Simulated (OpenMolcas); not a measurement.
# Multiconfigurational calculation, with input and output: V⁴⁺

- system: V⁴⁺, among 6 point charges of −2.2 e at 2.26 Å, octahedron (Oh), whose field is part of the energies.
- method: state-averaged CASSCF, active space 1 electron in the shell 3d, basis ANO-RCC-VTZP, DKH2 scalar Hamiltonian, spin-orbit coupling by RASSI with atomic mean-field integrals (OpenMolcas)

**The input**
```
&GATEWAY
Coord
1

V 0.0 0.0 0.0
Basis=ANO-RCC-VTZP
Group=XYZ
NoMove
AngMom=0.0 0.0 0.0
AMFI
XField
3 Angstrom 0
2.260000 0.000000 0.000000 -2.200000
0.000000 2.260000 0.000000 -2.200000
0.000000 0.000000 2.260000 -2.200000
&SEWARD
&RASSCF
FileOrb=start.orb
Symmetry=1
Spin=2
nActEl=1 0 0
Inactive=3 6
Ras2=5 0
CIRoot=5 5 1
SDav=5
CIMx=300
Iter=120 100
PrWF=0.3
OrbListing=Nothing
MaxOrb=0
>>> COPY $Project.JobIph JOB001
&RASSI
NrOfJobIphs=1 5
1 2 3 4 5
IphNames
JOB001
EJob
SpinOrbit
DIPRint=1.0
SOCoupling=1000.0
Subsets=2
Property=9
'ANGMOM' 1 'ANGMOM' 2 'ANGMOM' 3 'MLTPL  1' 1 'MLTPL  1' 2 'MLTPL  1' 3
'AMFI' 1 'AMFI' 2 'AMFI' 3
SOProperty=3
'ANGMOM' 1 'ANGMOM' 2 'ANGMOM' 3
```

The file start.orb holds starting orbitals from an earlier step. A driver script formed the levels outside the program, from RASSI's spin-orbit matrix and the active-space energies, averaged over the components of each term or state.

Command:
```bash
OMP_NUM_THREADS=1 MOLCAS_MEM=1689 MOLCAS_PROJECT=a pymolcas a.inp > a.log  # once for each step of the input, in one work folder
```

**Log (extracts)**
```
--- SEWARD ---
Basis set label: V.ANO-RCC...6S5P3D2F1G.

      Electronic valence basis set:
      ------------------
      Associated Effective Charge  23.000000 au
      Associated Actual Charge     23.000000 au
      Nuclear Model: Point charge

      Shell  nPrim  nBasis  Cartesian Spherical Contaminant
         s      21       6        X
         p      15       5        X
         d      10       3                 X
         f       6       2                 X
         g       4       1                 X
                  Relativistic Douglas-Kroll-Hess integrals:
                    - DKH order of Hamiltonian: 2
                    - DKH order of Properties : 0
                  Atomic mean-field integrals
--- RASSCF ---
Wave function specifications:
      -----------------------------

      Number of closed shell electrons          18
      Number of electrons in active shells       1
      Max number of holes in RAS1 space          0
      Max nr of electrons in RAS3 space          0
      Number of inactive orbitals                9
      Number of active orbitals                  5
      Number of secondary orbitals              45
      Spin quantum number                      0.5
      State symmetry                             1
Orbital specifications:
      -----------------------

      Symmetry species                           1   2
                                                ag  au
      Frozen orbitals                            0   0
      Inactive orbitals                          3   6
      Active orbitals                            5   0
      RAS1 orbitals                              0   0
      RAS2 orbitals                              5   0
      RAS3 orbitals                              0   0
      Secondary orbitals                        22  23
      Deleted orbitals                           0   0
      Number of basis functions                 30  29
      Number of CSFs                             5
      Number of root(s) required                 5
      Iter CI   SX   CI       RASSCF       Energy    max ROT     max BLB   max BLB  Level Ln srch  Step   QN
          iter iter root      energy       change     param      element    value   shift minimum  type update
 Nr of preliminary CI iterations:   1
        1   1    9    0  -956.77415555    0.00E+00   2.78E-01*   6  12 2 -5.28E-01*  0.35   0.00    SX    NO
        2   1    9    0  -957.05450980   -2.80E-01*  3.13E-02    6  15 2 -8.29E-02*  0.49   0.00    SX    NO
        3   1    7    0  -957.05987563   -5.37E-03*  4.57E-03    5  14 2 -8.17E-03*  0.49   0.00    SX    NO
        4   1    7    0  -957.06002724   -1.52E-04* -6.88E-04    5  14 2 -2.67E-03*  0.49   0.00    SX    NO
        5   1    6    0  -957.06003390   -6.66E-06* -2.45E-04    3  11 1 -4.78E-04*  0.49   1.26    QN   YES
        6   1    5    0  -957.06003423   -3.36E-07* -2.51E-06    3  11 1 -2.90E-05   0.49   1.00    QN   YES
        7   1    4    0  -957.06003423   -4.36E-10   1.05E-06    4  13 2  3.83E-06   0.49   1.07    QN   YES
      Convergence after  7 iterations
        8   1    4    0  -957.06003423   -1.61E-11   1.05E-06    6  15 2  4.40E-07   0.49   1.07    QN   YES
      Natural orbitals and occupation numbers for root  1
      sym 1:   1.000000   0.000000   0.000000  -0.000000   0.000000
      Natural orbitals and occupation numbers for root  2
      sym 1:  -0.000000  -0.000000   0.000000   1.000000  -0.000000
      Natural orbitals and occupation numbers for root  3
      sym 1:  -0.000000   1.000000   0.000000   0.000000   0.000000
::    RASSCF root number  1 Total energy:   -957.06443605
::    RASSCF root number  2 Total energy:   -957.06443605
::    RASSCF root number  3 Total energy:   -957.06443605
::    RASSCF root number  4 Total energy:   -957.05343150
::    RASSCF root number  5 Total energy:   -957.05343150
--- RASSI ---
SPIN-FREE ENERGIES:
  (Shifted by EMIN (a.u.) =       -957.0644360531)

 SF State       Relative EMIN(au)   Rel lowest level(eV)    D:o, cm**(-1)      L_eff

     1             0.0000000000        0.0000000000              0.0000         2.0
     2             0.0000000000        0.0000000000              0.0000         2.0
     3             0.0000000000        0.0000000000              0.0000         2.0
     4             0.0110045542        0.2994491752           2415.2205         2.0
     5             0.0110045542        0.2994491752           2415.2205         2.0
     Dipole printing threshold changed to   1.00000000E+00
Eigenvalues of complex Hamiltonian:
   -----------------------------------
  (Shifted by EMIN (a.u.) =       -957.0644360531)

 SO State       Relative EMIN(au)   Rel lowest level(eV)    D:o, cm**(-1)     J-value

     1            -0.0007089950        0.0000000000              0.0000         1.1
     2            -0.0007089950        0.0000000000              0.0000         1.1
     3            -0.0007089950        0.0000000000              0.0000         1.7
     4            -0.0007089950        0.0000000000              0.0000         1.7
     5             0.0011013364        0.0492616284            397.3218         2.0
     6             0.0011013364        0.0492616284            397.3218         2.0
     7             0.0111628810        0.3230502051           2605.5756         2.2
     8             0.0111628810        0.3230502051           2605.5756         2.2
     9             0.0111628810        0.3230502051           2605.5756         1.2
    10             0.0111628810        0.3230502051           2605.5756         1.2
Weights of the five most important spin-orbit-free states for each spin-orbit state.

 SO State  Total energy (au)           Spin-free states, spin, and weights
 -------------------------------------------------------------------------------------------------------
    1        -0.000709       3 0.5  0.6379    1 0.5  0.1905    2 0.5  0.1583    4 0.5  0.0120    5 0.5  0.0013
    2        -0.000709       3 0.5  0.6391    1 0.5  0.1895    2 0.5  0.1580    4 0.5  0.0120    5 0.5  0.0013
    3        -0.000709       2 0.5  0.4994    1 0.5  0.4675    3 0.5  0.0198    5 0.5  0.0120    4 0.5  0.0013
    4        -0.000709       2 0.5  0.4999    1 0.5  0.4681    3 0.5  0.0187    5 0.5  0.0120    4 0.5  0.0013
    5         0.001101       3 0.5  0.3333    2 0.5  0.3333    1 0.5  0.3333    4 0.5  0.0000    5 0.5  0.0000
    6         0.001101       3 0.5  0.3333    1 0.5  0.3333    2 0.5  0.3333    5 0.5  0.0000    4 0.5  0.0000
    7         0.011163       5 0.5  0.9867    2 0.5  0.0066    1 0.5  0.0048    3 0.5  0.0020    4 0.5  0.0000
    8         0.011163       5 0.5  0.9866    2 0.5  0.0066    1 0.5  0.0048    3 0.5  0.0019    4 0.5  0.0000
    9         0.011163       4 0.5  0.9866    3 0.5  0.0069    1 0.5  0.0041    2 0.5  0.0023    5 0.5  0.0000
   10         0.011163       4 0.5  0.9867    3 0.5  0.0069    1 0.5  0.0041    2 0.5  0.0023    5 0.5  0.0000
 -------------------------------------------------------------------------------------------------------
```

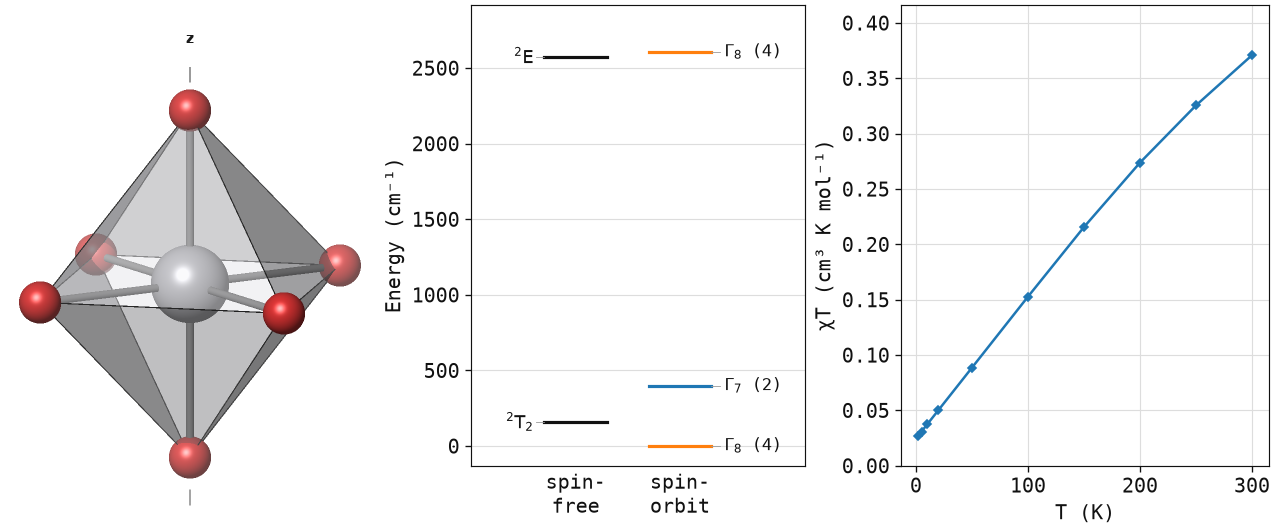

V⁴⁺ (3d) among 6 point charges of −2.2 e at 2.26 Å, arranged as: octahedron (Oh), with its levels and susceptibility. Labels give the representation in O, Td, D4 or D3 as the site allows (double group for half-integer spin) where it could be assigned and, in brackets, the degeneracy; spin-free states, where drawn, share the zero of the spin-orbit levels. Powder susceptibility by Van Vleck's formula. The ground level is Γ₈, 4-fold degenerate, 100 % from states of spin multiplicity 2. The next level lies at 397 cm⁻¹ (Γ₇). The lowest spin-free state is ²T₂, from the free-ion D term; of the same spin there follows at 2,420 cm⁻¹ (²E) above it. A ligand-field fit to the spin-free states gives |10Dq| = 2,420 cm⁻¹. χT is 0.0270 cm³ K mol⁻¹ at 2 K and 0.371 at 300 K, an effective moment of 1.72 μB.

**Results in brief**

```
                                 quantity                                                                  value
                                  outcome                                                              converged
      energy of the lowest spin-free term                                                     −957.06444 hartree
    energy of the lowest spin-orbit level                                                     −957.06515 hartree
largest spread among components of a term                                                               0.0 cm⁻¹
                                 hardware  1 thread of Arm Neoverse V2, 128 GiB of memory available, shared host
                                wall time                                                                  1.4 s
```

**Remarks**

Caveats: point charges lack covalency, field too small at true ligand charges.
